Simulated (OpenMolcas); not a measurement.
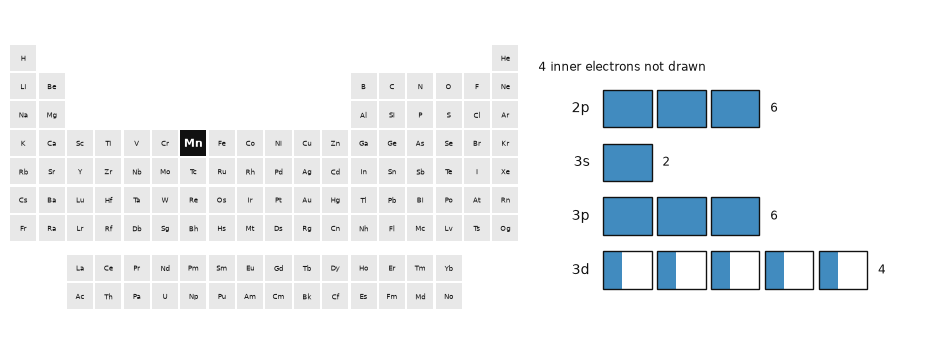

Left, the place of manganese in the periodic table; right, the outer shells of the leading configuration of the lowest level: a box for each of the 2l + 1 orbitals, shaded by the share of the shell that is filled, with the electron count at the right.

# Mn³⁺: multiconfigurational calculation (part 1 of 2)

- system: Mn³⁺, among 6 point charges of −2 e at 1.98 Å, tetragonal octahedron (D4h), axial distortion 1.19, whose field is part of the energies.
- method: state-averaged CASSCF, active space 4 electrons in the shell 3d, basis ANO-RCC-VDZP, DKH2 scalar Hamiltonian, spin-orbit coupling by RASSI with atomic mean-field integrals (OpenMolcas)

### Input file
```
&GATEWAY
Coord
1

Mn 0.0 0.0 0.0
Basis=ANO-RCC-VDZP
Group=XYZ
NoMove
AngMom=0.0 0.0 0.0
AMFI
XField
3 Angstrom 0
1.980000 0.000000 0.000000 -2.000000
0.000000 1.980000 0.000000 -2.000000
0.000000 0.000000 2.356200 -2.000000
&SEWARD
&RASSCF
FileOrb=start.orb
Symmetry=1
Spin=5
nActEl=4 0 0
Inactive=3 6
Ras2=5 0
CIRoot=5 5 1
SDav=5
CIMx=300
Iter=120 100
PrWF=0.3
OrbListing=Nothing
MaxOrb=0
>>> COPY $Project.JobIph JOB001
&RASSCF
FileOrb=start.orb
Symmetry=1
Spin=3
nActEl=4 0 0
Inactive=3 6
Ras2=5 0
CIRoot=45 45 1
SDav=45
CIMx=300
Iter=120 100
PrWF=0.3
OrbListing=Nothing
MaxOrb=0
>>> COPY $Project.JobIph JOB002
&RASSCF
FileOrb=start.orb
Symmetry=1
Spin=1
nActEl=4 0 0
Inactive=3 6
Ras2=5 0
CIRoot=50 50 1
SDav=50
CIMx=300
Iter=120 100
PrWF=0.3
OrbListing=Nothing
MaxOrb=0
>>> COPY $Project.JobIph JOB003
&RASSI
NrOfJobIphs=3 5 45 50
1 2 3 4 5
1 2 3 4 5 6 7 8 9 10 11 12 13 14 15 16 17 18 19 20 21 22 23 24 25 26 27
28 29 30 31 32 33 34 35 36 37 38 39 40 41 42 43 44 45
1 2 3 4 5 6 7 8 9 10 11 12 13 14 15 16 17 18 19 20 21 22 23 24 25 26 27
28 29 30 31 32 33 34 35 36 37 38 39 40 41 42 43 44 45 46 47 48 49 50
IphNames
JOB001
JOB002
JOB003
EJob
SpinOrbit
DIPRint=1.0
SOCoupling=1000.0
Subsets=2
Property=9
'ANGMOM' 1 'ANGMOM' 2 'ANGMOM' 3 'MLTPL  1' 1 'MLTPL  1' 2 'MLTPL  1' 3
'AMFI' 1 'AMFI' 2 'AMFI' 3
SOProperty=3
'ANGMOM' 1 'ANGMOM' 2 'ANGMOM' 3
```

The file start.orb holds starting orbitals from an earlier step. A driver script formed the levels outside the program, from RASSI's spin-orbit matrix and the active-space energies, averaged over the components of each term or state.

Hardware: 1 CPU thread, shared host.

### Log (extracts)
```
--- SEWARD ---
Basis set label: MN.ANO-RCC...5S4P2D1F.

      Electronic valence basis set:
      ------------------
      Associated Effective Charge  25.000000 au
      Associated Actual Charge     25.000000 au
      Nuclear Model: Point charge

      Shell  nPrim  nBasis  Cartesian Spherical Contaminant
         s      21       5        X
         p      15       4        X
         d      10       2                 X
         f       6       1                 X
                  Relativistic Douglas-Kroll-Hess integrals:
                    - DKH order of Hamiltonian: 2
                    - DKH order of Properties : 0
                  Atomic mean-field integrals
--- RASSCF ---
Wave function specifications:
      -----------------------------

      Number of closed shell electrons          18
      Number of electrons in active shells       4
      Max number of holes in RAS1 space          0
      Max nr of electrons in RAS3 space          0
      Number of inactive orbitals                9
      Number of active orbitals                  5
      Number of secondary orbitals              20
      Spin quantum number                      2.0
      State symmetry                             1
Orbital specifications:
      -----------------------

      Symmetry species                           1   2
                                                ag  au
      Frozen orbitals                            0   0
      Inactive orbitals                          3   6
      Active orbitals                            5   0
      RAS1 orbitals                              0   0
      RAS2 orbitals                              5   0
      RAS3 orbitals                              0   0
      Secondary orbitals                         7  13
      Deleted orbitals                           0   0
      Number of basis functions                 15  19
      Number of CSFs                             5
      Number of root(s) required                 5
      Iter CI   SX   CI       RASSCF       Energy    max ROT     max BLB   max BLB  Level Ln srch  Step   QN
          iter iter root      energy       change     param      element    value   shift minimum  type update
 Nr of preliminary CI iterations:   1
      Total energies have been shifted. Add                -1000.00 au
        1   1    7    0  -164.33528814    0.00E+00  -1.87E-01*   5  11 2 -3.40E-01*  0.05   0.00    SX    NO
        2   1    7    0  -164.49096793   -1.56E-01* -5.57E-02    6  12 2  2.27E-01*  0.32   0.00    SX    NO
        3   1    6    0  -164.51203388   -2.11E-02*  2.46E-02    5  11 2 -6.38E-02*  0.20   0.00    SX    NO
        4   1    6    0  -164.51472229   -2.69E-03* -1.05E-02    6  12 2  3.19E-02*  0.25   0.00    SX    NO
        5   1    6    0  -164.51526720   -5.45E-04* -3.16E-03    5  11 2 -1.31E-02*  0.23   0.70    QN   YES
        6   1    5    0  -164.51538926   -1.22E-04* -8.87E-05    5  11 2 -8.90E-05   0.23   1.01    QN   YES
        7   1    4    0  -164.51538927   -1.61E-08*  3.21E-05    6   9 2 -2.25E-05   0.23   1.00    QN   YES
        8   1    3    0  -164.51538927   -5.75E-10  -4.78E-06    6  12 2  6.18E-06   0.23   0.88    QN   YES
      Convergence after  8 iterations
        9   1    3    0  -164.51538927   -3.52E-11  -4.78E-06    6  12 2  5.10E-07   0.23   0.88    QN   YES
      Natural orbitals and occupation numbers for root  1
      sym 1:   1.000000   1.000000   1.000000   1.000000  -0.000000
      Natural orbitals and occupation numbers for root  2
      sym 1:   0.000000   1.000000   1.000000   1.000000   1.000000
      Natural orbitals and occupation numbers for root  3
      sym 1:   1.000000   1.000000   0.000000   1.000000   1.000000
::    RASSCF root number  1 Total energy:  -1164.53581149
::    RASSCF root number  2 Total energy:  -1164.51959043
::    RASSCF root number  3 Total energy:  -1164.51082895
::    RASSCF root number  4 Total energy:  -1164.50535775
::    RASSCF root number  5 Total energy:  -1164.50535775
--- RASSCF ---
Wave function specifications:
      -----------------------------

      Number of closed shell electrons          18
      Number of electrons in active shells       4
      Max number of holes in RAS1 space          0
      Max nr of electrons in RAS3 space          0
      Number of inactive orbitals                9
      Number of active orbitals                  5
      Number of secondary orbitals              20
      Spin quantum number                      1.0
      State symmetry                             1
Orbital specifications:
      -----------------------

      Symmetry species                           1   2
                                                ag  au
      Frozen orbitals                            0   0
      Inactive orbitals                          3   6
      Active orbitals                            5   0
      RAS1 orbitals                              0   0
      RAS2 orbitals                              5   0
      RAS3 orbitals                              0   0
      Secondary orbitals                         7  13
      Deleted orbitals                           0   0
      Number of basis functions                 15  19
      Number of CSFs                            45
      Number of root(s) required                45
      Iter CI   SX   CI       RASSCF       Energy    max ROT     max BLB   max BLB  Level Ln srch  Step   QN
          iter iter root      energy       change     param      element    value   shift minimum  type update
 Nr of preliminary CI iterations:   1
      Total energies have been shifted. Add                -1000.00 au
        1   1    6    0  -164.35142571    0.00E+00   1.63E-02    8  15 1 -1.82E-02*  0.22   0.00    SX    NO
        2   1    6    0  -164.35254557   -1.12E-03*  3.62E-03    6  10 2 -1.86E-02*  0.20   0.00    SX    NO
        3   1    6    0  -164.35266670   -1.21E-04*  2.40E-03    4  12 2  5.05E-03*  0.21   0.00    SX    NO
        4   1    6    0  -164.35268826   -2.16E-05*  9.44E-04    6  10 2 -2.94E-03*  0.21   0.00    SX    NO
        5   1    6    0  -164.35269255   -4.29E-06* -3.16E-04    4  12 2  1.22E-03*  0.21   0.69    QN   YES
        6   1    4    0  -164.35269368   -1.13E-06*  5.01E-06    6  10 2 -1.37E-05   0.21   1.00    QN   YES
        7   1    3    0  -164.35269368   -3.42E-10  -1.10E-06    6  10 2 -3.49E-06   0.21   1.22    QN   YES
      Convergence after  7 iterations
        8   1    3    0  -164.35269368   -1.18E-11  -1.10E-06    4  12 2  9.03E-08   0.21   1.22    QN   YES
      Natural orbitals and occupation numbers for root  1
      sym 1:   1.550119   1.011376   0.987090   0.370649   0.080766
      Natural orbitals and occupation numbers for root  2
      sym 1:   1.011376   1.550119   0.987090   0.370649   0.080766
      Natural orbitals and occupation numbers for root  3
      sym 1:   1.223155   0.986993   0.986993   0.736530   0.066329
::    RASSCF root number  1 Total energy:  -1164.42671649
::    RASSCF root number  2 Total energy:  -1164.42671649
::    RASSCF root number  3 Total energy:  -1164.42389834
::    RASSCF root number  4 Total energy:  -1164.42367090
::    RASSCF root number  5 Total energy:  -1164.41579656
::    RASSCF root number  6 Total energy:  -1164.41299439
::    RASSCF root number  7 Total energy:  -1164.41299439
::    RASSCF root number  8 Total energy:  -1164.41014863
::    RASSCF root number  9 Total energy:  -1164.40961841
::    RASSCF root number 10 Total energy:  -1164.40783090
::    RASSCF root number 11 Total energy:  -1164.40783090
::    RASSCF root number 12 Total energy:  -1164.40403714
::    RASSCF root number 13 Total energy:  -1164.40106204
::    RASSCF root number 14 Total energy:  -1164.39930074
::    RASSCF root number 15 Total energy:  -1164.39930074
::    RASSCF root number 16 Total energy:  -1164.39888711
::    RASSCF root number 17 Total energy:  -1164.39213501
::    RASSCF root number 18 Total energy:  -1164.39213501
::    RASSCF root number 19 Total energy:  -1164.38900953
::    RASSCF root number 20 Total energy:  -1164.38571583
::    RASSCF root number 21 Total energy:  -1164.38571583
::    RASSCF root number 22 Total energy:  -1164.38509479
::    RASSCF root number 23 Total energy:  -1164.38395339
::    RASSCF root number 24 Total energy:  -1164.38124766
::    RASSCF root number 25 Total energy:  -1164.38026701
::    RASSCF root number 26 Total energy:  -1164.38026701
::    RASSCF root number 27 Total energy:  -1164.37495888
::    RASSCF root number 28 Total energy:  -1164.37084774
::    RASSCF root number 29 Total energy:  -1164.36755613
::    RASSCF root number 30 Total energy:  -1164.36755613
--- RASSCF ---
Wave function specifications:
      -----------------------------

      Number of closed shell electrons          18
      Number of electrons in active shells       4
      Max number of holes in RAS1 space          0
      Max nr of electrons in RAS3 space          0
      Number of inactive orbitals                9
      Number of active orbitals                  5
      Number of secondary orbitals              20
      Spin quantum number                      0.0
      State symmetry                             1
Orbital specifications:
      -----------------------

      Symmetry species                           1   2
                                                ag  au
      Frozen orbitals                            0   0
      Inactive orbitals                          3   6
      Active orbitals                            5   0
      RAS1 orbitals                              0   0
      RAS2 orbitals                              5   0
      RAS3 orbitals                              0   0
      Secondary orbitals                         7  13
      Deleted orbitals                           0   0
      Number of basis functions                 15  19
      Number of CSFs                            50
      Number of root(s) required                50
      Iter CI   SX   CI       RASSCF       Energy    max ROT     max BLB   max BLB  Level Ln srch  Step   QN
          iter iter root      energy       change     param      element    value   shift minimum  type update
 Nr of preliminary CI iterations:   1
      Total energies have been shifted. Add                -1000.00 au
        1   1    5    0  -164.27198195    0.00E+00  -7.34E-03    8  15 1 -9.38E-03*  0.20   0.00    SX    NO
        2   1    6    0  -164.27226140   -2.79E-04*  1.54E-03    5  11 2 -9.54E-03*  0.19   0.00    SX    NO
        3   1    6    0  -164.27229348   -3.21E-05*  1.05E-03    4  12 2  2.74E-03*  0.20   0.00    SX    NO
        4   1    6    0  -164.27229953   -6.04E-06* -4.29E-04    6  10 2 -1.60E-03*  0.19   0.00    SX    NO
        5   1    5    0  -164.27230080   -1.28E-06*  1.44E-04    4  12 2  6.86E-04*  0.19   0.68    QN   YES
        6   1    3    0  -164.27230116   -3.55E-07*  2.14E-06    6  10 2 -7.16E-06   0.19   1.00    QN   YES
        7   1    3    0  -164.27230116   -8.12E-11   7.19E-07    6  10 2 -1.65E-06   0.19   1.26    QN   YES
      Convergence after  7 iterations
        8   1    3    0  -164.27230116   -2.96E-12   7.19E-07    4  12 2  5.44E-08   0.19   1.26    QN   YES
      Natural orbitals and occupation numbers for root  1
      sym 1:   1.317970   1.317970   0.446947   0.759878   0.157235
      Natural orbitals and occupation numbers for root  2
      sym 1:   1.528965   0.937398   0.393362   1.055392   0.084884
      Natural orbitals and occupation numbers for root  3
      sym 1:   0.937398   1.528965   1.055392   0.393362   0.084884
::    RASSCF root number  1 Total energy:  -1164.37641032
::    RASSCF root number  2 Total energy:  -1164.37591837
::    RASSCF root number  3 Total energy:  -1164.37591837
::    RASSCF root number  4 Total energy:  -1164.37388382
::    RASSCF root number  5 Total energy:  -1164.36399819
::    RASSCF root number  6 Total energy:  -1164.36315870
::    RASSCF root number  7 Total energy:  -1164.36315870
::    RASSCF root number  8 Total energy:  -1164.36098133
::    RASSCF root number  9 Total energy:  -1164.36028954
::    RASSCF root number 10 Total energy:  -1164.35773893
::    RASSCF root number 11 Total energy:  -1164.35711490
::    RASSCF root number 12 Total energy:  -1164.35711490
::    RASSCF root number 13 Total energy:  -1164.35492499
::    RASSCF root number 14 Total energy:  -1164.35010661
::    RASSCF root number 15 Total energy:  -1164.34886886
::    RASSCF root number 16 Total energy:  -1164.34672507
::    RASSCF root number 17 Total energy:  -1164.34672507
::    RASSCF root number 18 Total energy:  -1164.34093913
::    RASSCF root number 19 Total energy:  -1164.33771287
::    RASSCF root number 20 Total energy:  -1164.33658304
::    RASSCF root number 21 Total energy:  -1164.33214612
::    RASSCF root number 22 Total energy:  -1164.33214612
::    RASSCF root number 23 Total energy:  -1164.31612355
::    RASSCF root number 24 Total energy:  -1164.31080891
::    RASSCF root number 25 Total energy:  -1164.30982724
::    RASSCF root number 26 Total energy:  -1164.30437012
::    RASSCF root number 27 Total energy:  -1164.30437012
::    RASSCF root number 28 Total energy:  -1164.30197195
::    RASSCF root number 29 Total energy:  -1164.28511970
::    RASSCF root number 30 Total energy:  -1164.28267715
```

(Continued in part 2.) Outcome of the run: converged.

Cost: the OpenMolcas run behind this needed 14 s (wall time) on one thread (processor not recorded).
